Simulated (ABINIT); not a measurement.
# WS2 (Tungstenite): making up for missing bands

Can a closure trick stand in for empty bands in GW on WS2 (Tungstenite)?

Main program and level: ABINIT 10.8.3; PBE and many-body steps on it, plane waves.

## (1) The structure

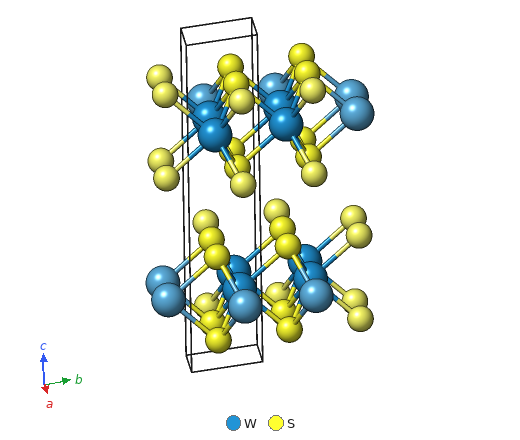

The starting structure, seen slightly off an axis (tungsten blue, sulfur yellow). 2×2×1 cells are drawn. Some periodic images of atoms are drawn too.

The cell and positions come from the Crystallography Open Database and are kept as given unless a step says otherwise. Spin-orbit coupling is left out unless a step names it.

## (2) Empty states on the mesh, 6×6×1 mesh, 260 bands

This step: ABINIT 10.8.3; DFT, PBE, plane waves, norm-conserving pseudopotentials.

The sums over transitions need many empty states on a uniform mesh; this step solves for them.

The input, run.abi:

```
acell 3*1.0 Angstrom
rprim 
  3.153199999992 0.000000000002 0.000000000000
  -1.576599999998 2.730751303206 0.000000000000
  0.000000000000 0.000000000000 12.323000000000
ntypat 2
znucl 74 16
natom 6
typat 1 1 2 2 2 2
xred 
  0.333333333333 0.666666666667 0.250000000000
  0.666666666667 0.333333333333 0.750000000000
  0.333333333333 0.666666666667 0.622500000000
  0.666666666667 0.333333333333 0.122500000000
  0.333333333333 0.666666666667 0.877500000000
  0.666666666667 0.333333333333 0.377500000000
pp_dirpath "pseudos"
pseudos "W.upf, S.upf"
ecut 31
ngkpt 6 6 1
nshiftk 1
shiftk 0 0 0
kptopt 1
chksymbreak 0
irdden 1
istwfk *1
nband 260
prtvol 0
optdriver 6
gwr_task "HDIAGO"
paral_kgb 0
occopt 1
indata_prefix "in"
outdata_prefix "out"
tmpdata_prefix "tmp"
```

Launch:

```bash
$ OMP_NUM_THREADS=1 mpirun -n 8 abinit run.abi > log
```

Output:

```text
.Version 10.8.3 of ABINIT. v10.8.2 released Aug 2026.

 Symmetries : space group P6_3/m m c (#194); Bravais hP (primitive hexag.)
[... echo of the input left out ...]
== DATASET  1 ==================================================================
-   mpi_nproc: 8, omp_nthreads: 1 (-1 if OMP is not activated)

--- !DatasetInfo
iteration_state: {dtset: 1, }
dimensions: {natom: 6, nkpt: 7, mband: 260, nsppol: 1, nspinor: 1, nspden: 1, mpw: 5929, }
cutoff_energies: {ecut:  31.0, pawecutdg:  -1.0, }
[...]
Indirect band gap semiconductor
 Fundamental gap:     0.981 (eV)
   VBM:     9.509 (eV) at k: [ 0.0000E+00,  0.0000E+00,  0.0000E+00]
   CBM:    10.490 (eV) at k: [ 1.6667E-01,  1.6667E-01,  0.0000E+00]
 Direct gap:         1.837 (eV) at k: [ 3.3333E-01,  3.3333E-01,  0.0000E+00]

== END DATASET(S) ==============================================================
================================================================================

 -outvars: echo values of variables after computation  --------
           etotal      0.0000000000E+00
            nband         260
             nkpt           7
          spgroup         194
 [... the other variables as echoed above ...]

 Calculation completed.
```

Run time: 2.3 min. Hardware: 8 MPI ranks of Arm Neoverse V1, shared host; peak memory 15 GiB; 18 min of CPU time.

This step gave:

| Property | Result |
| --- | --- |
| gap | 0.9806 eV |
| k of the valence top | 0, 0, 0 |
| k of the conduction bottom | 0.1667, 0.1667, 0 |
| least direct gap | 1.837 eV |
| k points computed | 7 |
| lowest point of the top converged band, above the valence top | 81.7645 eV |

On this mesh the gap is 0.981 eV.

The density comes from a self-consistent run that is not shown.

## (3) Screening, 6×6×1 mesh, 252 bands, screening to 152.4 eV

The RPA dielectric matrix is built and inverted for each q.

This step: RPA screening on PBE, plane waves, norm-conserving pseudopotentials.

run.abi: that of step 2 with these lines changed.

```diff
@@ -24,10 +24,11 @@
 chksymbreak 0
-irdden 1
 istwfk *1
-nband 260
-prtvol 0
-optdriver 6
-gwr_task "HDIAGO"
-paral_kgb 0
 occopt 1
+irdwfk 1
+optdriver 3
+nband 252
+ecuteps 5.6
+inclvkb 2
+awtr 1
+symchi 1
 indata_prefix "in"
```

Output:

```text
.Version 10.8.3 of ABINIT. v10.8.2 released Aug 2026.

 Symmetries : space group P6_3/m m c (#194); Bravais hP (primitive hexag.)
[... echo of the input left out ...]
== DATASET  1 ==================================================================
-   mpi_nproc: 8, omp_nthreads: 1 (-1 if OMP is not activated)

--- !DatasetInfo
iteration_state: {dtset: 1, }
dimensions: {natom: 6, nkpt: 7, mband: 252, nsppol: 1, nspinor: 1, nspden: 1, mpw: 5929, }
cutoff_energies: {ecut:  31.0, pawecutdg:  -1.0, }
electrons: {nelect:   5.20000000E+01, charge:   0.00000000E+00, occopt:   1.00000000E+00, tsmear:   1.00000000E-02, }

 SCREENING: Calculation of the susceptibility and dielectric matrices

 Based on a program developped by R.W. Godby, V. Olevano, G. Onida, and L. Reining.
 Incorporated in ABINIT by V. Olevano, G.-M. Rignanese, and M. Torrent.
.Using double precision arithmetic ; gwpc =  8

[... cell and pseudopotentials left out ...]
--------------------------------------------------------------------------------

 ==== K-mesh for the wavefunctions ====
 Number of points in the irreducible wedge :     7
[... list of points left out ...]
 Together with 24 symmetry operations and time-reversal symmetry
 yields    36 points in the full Brillouin Zone.

 ==== Q-mesh for the screening function ====
 Number of points in the irreducible wedge :     7
[... list of points left out ...]
 Together with 24 symmetry operations and time-reversal symmetry
 yields    36 points in the full Brillouin Zone.

 setmesh: FFT mesh size selected  =    20x   20x   90
          total number of points  =        36000

 vcoul_init : cutoff-mode = AUXILIARY_FUNCTION
 q-points for optical limit:   1
     1)      0.000010    0.000020    0.000030

- screening: taking advantage of time-reversal symmetry
- Maximum band index for partially occupied states nbvw = 26
- Remaining bands to be divided among processors   nbcw = 226
- Number of bands treated by each node ~28

 Number of electrons calculated from density =   52.0000; Expected =   52.0000
 average of density, n =  0.072620
 r_s =    1.4869
 omega_plasma =   25.9946 [eV]

 calculating chi0 at frequencies [eV] :
  1    0.000000E+00    0.000000E+00
  2    0.000000E+00    2.599465E+01

--------------------------------------------------------------------------------
  q-point number  1        q = ( 0.000000, 0.000000, 0.000000) [r.l.u.]
--------------------------------------------------------------------------------
[... chi0 elements left out ...]
 For q-point:  0.000010 0.000020 0.000030
  dielectric constant =  13.5171
  dielectric constant without local fields =  15.0817

  Average fulfillment of the sum rule on Im[epsilon] for q-point    1 :     88.94  [%]
[... wings left out ...]
  q-point number  2        q = ( 0.166667, 0.000000, 0.000000) [r.l.u.]
--------------------------------------------------------------------------------
[... chi0 elements left out ...]
  Average fulfillment of the sum rule on Im[epsilon] for q-point    2 :     90.70  [%]

 [... 5 further q-points ...]
```

Wall time 2.5 min (8 MPI ranks); peak memory 3.1 GiB; 20 min of CPU time.

This step gave:

```
ε∞ with local fields, on this mesh, along the program's q direction : 13.52
the same without local fields                                       : 15.08
plasma frequency                                                    : 25.99 eV
plane waves in the screening matrix                                 : 463
```

Local fields lower ε∞ by 10 %. On a Γ-centred mesh this coarse the value itself is usually too large, while a short band sum pulls it down.

## (4) 252 bands

The self-energy is evaluated for the states that the input lists, and the levels follow from it, in one-shot runs by the linearised quasiparticle equation.

This step: G0W0 on PBE, plane waves, norm-conserving pseudopotentials.

run.abi: that of step 3 with these lines changed.

```diff
@@ -27,8 +27,19 @@
 irdwfk 1
-optdriver 3
+optdriver 4
 nband 252
+gwcalctyp 0
+ecutsigx 31
+symsigma 1
+nkptgw 3
+kptgw 
+  0.0000000000 0.0000000000 0.0000000000
+  0.1666666667 0.1666666667 0.0000000000
+  0.3333333333 0.3333333333 0.0000000000
+bdgw 
+  25 28
+  25 28
+  25 28
 ecuteps 5.6
-inclvkb 2
-awtr 1
-symchi 1
+irdscr 1
+ppmodel 1
 indata_prefix "in"
```

Output:

```text
.Version 10.8.3 of ABINIT. v10.8.2 released Aug 2026.

 Symmetries : space group P6_3/m m c (#194); Bravais hP (primitive hexag.)
[... echo of the input left out ...]
== DATASET  1 ==================================================================
-   mpi_nproc: 8, omp_nthreads: 1 (-1 if OMP is not activated)

--- !DatasetInfo
iteration_state: {dtset: 1, }
dimensions: {natom: 6, nkpt: 7, mband: 252, nsppol: 1, nspinor: 1, nspden: 1, mpw: 5929, }
cutoff_energies: {ecut:  31.0, pawecutdg:  -1.0, }
electrons: {nelect:   5.20000000E+01, charge:   0.00000000E+00, occopt:   1.00000000E+00, tsmear:   1.00000000E-02, }

 SIGMA: Calculation of the GW corrections

 Based on a program developped by R.W. Godby, V. Olevano, G. Onida, and L. Reining.
 Incorporated in ABINIT by V. Olevano, G.-M. Rignanese, and M. Torrent.
.Using double precision arithmetic ; gwpc =  8

[... cell and pseudopotentials left out ...]
--------------------------------------------------------------------------------

 ==== K-mesh for the wavefunctions ====
 Number of points in the irreducible wedge :     7
[... list of points left out ...]
 Together with 24 symmetry operations and time-reversal symmetry
 yields    36 points in the full Brillouin Zone.

 ==== Q-mesh for screening function ====
 Number of points in the irreducible wedge :     7
[... list of points left out ...]
 Together with 24 symmetry operations and time-reversal symmetry
 yields    36 points in the full Brillouin Zone.

 vcoul_init : cutoff-mode = AUXILIARY_FUNCTION
 q-points for optical limit:   1
     1)      0.000010    0.000020    0.000030
 setmesh: FFT mesh size selected  =    25x   25x  120
          total number of points  =        75000

 Number of electrons calculated from density =   52.0000; Expected =   52.0000
 average of density, n =  0.072620
 r_s =    1.4869
 omega_plasma =   25.9946 [eV]

 === KS Band Gaps ===
  >>>> For spin  1
   Minimum direct gap =   1.8369 [eV], located at k-point      :   0.3333  0.3333  0.0000
   Fundamental gap    =   0.9806 [eV], Top of valence bands at :   0.0000  0.0000  0.0000
                                       Bottom of conduction at :   0.1667  0.1667  0.0000
 SIGMA fundamental parameters:
 PLASMON POLE MODEL  1
 number of plane-waves for SigmaX                 5885
 number of plane-waves for SigmaC and W            463
 number of plane-waves for wavefunctions          5885
 number of bands                                   252
 number of independent spin polarizations            1
 number of spinorial components                      1
 number of k-points in IBZ                           7
 number of q-points in IBZ                           7
 number of symmetry operations                      24
 number of k-points in BZ                           36
 number of q-points in BZ                           36
 number of frequencies for dSigma/dE                 9
 frequency step for dSigma/dE [eV]                0.25
 number of omega for Sigma on real axis              0
 max omega for Sigma on real axis  [eV]           0.00
 zcut for avoiding poles [eV]                     0.10

 EPSILON^-1 parameters (SCR file):
 dimension of the eps^-1 matrix on file            463
 dimension of the eps^-1 matrix used               463
 number of plane-waves for wavefunctions          5885
 number of bands                                   252
 number of q-points in IBZ                           7
 number of frequencies                               2
 number of real frequencies                          1
 number of imag frequencies                          1

 matrix elements of self-energy operator (all in [eV])

 Perturbative Calculation

--- !SelfEnergy_ee
iteration_state: {dtset: 1, }
kpoint     : [   0.000,    0.000,    0.000, ]
spin       : 1
KS_gap     :    2.311
QP_gap     :    2.763
Delta_QP_KS:    0.452
data: !SigmaeeData |
     Band     E0 <VxcDFT>   SigX SigC(E0)      Z dSigC/dE  Sig(E)    E-E0       E
       25   8.288 -14.458 -15.573   1.031   0.788  -0.269 -14.524  -0.066   8.221
       26   9.509 -15.590 -16.105   0.531   0.785  -0.273 -15.577   0.013   9.522
       27  11.820 -15.225 -10.553  -4.082   0.788  -0.269 -14.760   0.465  12.285
       28  11.820 -15.225 -10.553  -4.082   0.788  -0.269 -14.760   0.465  12.285

--- !SelfEnergy_ee
iteration_state: {dtset: 1, }
kpoint     : [   0.167,    0.167,    0.000, ]
spin       : 1
KS_gap     :    2.486
QP_gap     :    2.853
Delta_QP_KS:    0.367
data: !SigmaeeData |
     Band     E0 <VxcDFT>   SigX SigC(E0)      Z dSigC/dE  Sig(E)    E-E0       E
       25   7.976 -15.191 -16.569   1.314   0.783  -0.276 -15.241  -0.050   7.926
       26   8.004 -15.258 -16.559   1.277   0.784  -0.276 -15.277  -0.019   7.985
[...]
--- !SelfEnergy_ee
iteration_state: {dtset: 1, }
kpoint     : [   0.333,    0.333,    0.000, ]
spin       : 1
KS_gap     :    1.837
QP_gap     :    2.402
Delta_QP_KS:    0.565
data: !SigmaeeData |
     Band     E0 <VxcDFT>   SigX SigC(E0)      Z dSigC/dE  Sig(E)    E-E0       E
[...]
26   8.977 -15.421 -15.957   0.576   0.788  -0.270 -15.390   0.031   9.008
       27  10.814 -16.363 -11.961  -3.647   0.790  -0.267 -15.767   0.596  11.410
       28  10.814 -16.363 -11.961  -3.647   0.790  -0.267 -15.767   0.596  11.410

== END DATASET(S) ==============================================================
================================================================================

 -outvars: echo values of variables after computation  --------
           etotal      0.0000000000E+00
            nband         252
             nkpt           7
          spgroup         194
 [... the other variables as echoed above ...]

 Calculation completed.
```

Elapsed: 53 s, on 8 MPI ranks; peak memory 2.6 GiB; 7.1 min of CPU time.

This step gave:

```
G0W0 gap on the points computed              : 1.316 eV
starting gap on the mesh                     : 0.9806 eV
k of the valence top                         : 0, 0, 0
k of the conduction bottom                   : 0.1667, 0.1667, 0
Z at the valence top                         : 0.785
Z at the conduction bottom                   : 0.794
least direct G0W0 gap on the computed points : 2.402 eV
```

The gap on the mesh goes from 0.98 eV to 1.32 eV, a correction of +0.34 eV.

## (5) Screening, 6×6×1 mesh, 46 bands, screening to 152.4 eV

This step: RPA screening on PBE, plane waves, norm-conserving pseudopotentials.

run.abi: that of step 4 with these lines changed.

```diff
@@ -27,19 +27,8 @@
 irdwfk 1
-optdriver 4
-nband 252
-gwcalctyp 0
-ecutsigx 31
-symsigma 1
-nkptgw 3
-kptgw 
-  0.0000000000 0.0000000000 0.0000000000
-  0.1666666667 0.1666666667 0.0000000000
-  0.3333333333 0.3333333333 0.0000000000
-bdgw 
-  25 28
-  25 28
-  25 28
+optdriver 3
+nband 46
 ecuteps 5.6
-irdscr 1
-ppmodel 1
+inclvkb 2
+awtr 1
+symchi 1
 indata_prefix "in"
```

Output:

```text
.Version 10.8.3 of ABINIT. v10.8.2 released Aug 2026.

 Symmetries : space group P6_3/m m c (#194); Bravais hP (primitive hexag.)
[... echo of the input left out ...]
== DATASET  1 ==================================================================
-   mpi_nproc: 8, omp_nthreads: 1 (-1 if OMP is not activated)

--- !DatasetInfo
iteration_state: {dtset: 1, }
dimensions: {natom: 6, nkpt: 7, mband: 46, nsppol: 1, nspinor: 1, nspden: 1, mpw: 5929, }
cutoff_energies: {ecut:  31.0, pawecutdg:  -1.0, }
electrons: {nelect:   5.20000000E+01, charge:   0.00000000E+00, occopt:   1.00000000E+00, tsmear:   1.00000000E-02, }

 SCREENING: Calculation of the susceptibility and dielectric matrices

 Based on a program developped by R.W. Godby, V. Olevano, G. Onida, and L. Reining.
 Incorporated in ABINIT by V. Olevano, G.-M. Rignanese, and M. Torrent.
.Using double precision arithmetic ; gwpc =  8

[... cell and pseudopotentials left out ...]
--------------------------------------------------------------------------------

 ==== K-mesh for the wavefunctions ====
 Number of points in the irreducible wedge :     7
[... list of points left out ...]
 Together with 24 symmetry operations and time-reversal symmetry
 yields    36 points in the full Brillouin Zone.

 ==== Q-mesh for the screening function ====
 Number of points in the irreducible wedge :     7
[... list of points left out ...]
 Together with 24 symmetry operations and time-reversal symmetry
 yields    36 points in the full Brillouin Zone.

 setmesh: FFT mesh size selected  =    20x   20x   90
          total number of points  =        36000

 vcoul_init : cutoff-mode = AUXILIARY_FUNCTION
 q-points for optical limit:   1
     1)      0.000010    0.000020    0.000030

- screening: taking advantage of time-reversal symmetry
- Maximum band index for partially occupied states nbvw = 26
- Remaining bands to be divided among processors   nbcw = 20
- Number of bands treated by each node ~2

 Number of electrons calculated from density =   52.0000; Expected =   52.0000
 average of density, n =  0.072620
 r_s =    1.4869
 omega_plasma =   25.9946 [eV]

 calculating chi0 at frequencies [eV] :
  1    0.000000E+00    0.000000E+00
  2    0.000000E+00    2.599465E+01

--------------------------------------------------------------------------------
  q-point number  1        q = ( 0.000000, 0.000000, 0.000000) [r.l.u.]
--------------------------------------------------------------------------------
[... chi0 elements left out ...]
 For q-point:  0.000010 0.000020 0.000030
  dielectric constant =  13.2187
  dielectric constant without local fields =  14.8562

  Average fulfillment of the sum rule on Im[epsilon] for q-point    1 :     51.78  [%]
[... wings left out ...]
  q-point number  2        q = ( 0.166667, 0.000000, 0.000000) [r.l.u.]
--------------------------------------------------------------------------------
[... chi0 elements left out ...]
  Average fulfillment of the sum rule on Im[epsilon] for q-point    2 :     55.62  [%]

 [... 5 further q-points ...]
```

Run time: 20 s. Hardware: 8 MPI ranks; peak memory 1.8 GiB.

Numbers from this step:

```yaml
eps_infinity_with_local_fields_on_this_mesh_along_the_program_s_q_direction: 13.22
the_same_without_local_fields: 14.86
plasma_frequency: 25.99 eV
plane_waves_in_the_screening_matrix: 463
```

(Part 1 of 2 ends here.)

[Paths, hosts, dates, memory and timing lines, banners, echoed tables and standing remarks are left out of the program output.]

[Logs are printed without paths, hosts, clocks, repeated set-up lines and the standing remarks that a program may print on its own settings, such as how far it seeks lower states.]

[Runs of the session that timed out or met a known fault of the program may be left out.]

[Hosts, paths, dates, database ids (printed as entryN), source tags and the programs' standing remarks are cut or masked in the printed files.]

[G0W0 gaps are taken among the corrected bands and points alone; a level outside them can change the order at an edge.]

[Where the unnamed code stands beside ABINIT at settings called matched, ABINIT's density can come from a denser mesh and the files from another edition; pairs whose starting gaps differed by over 0.03 eV were left out, so agreement reads better than it is.]
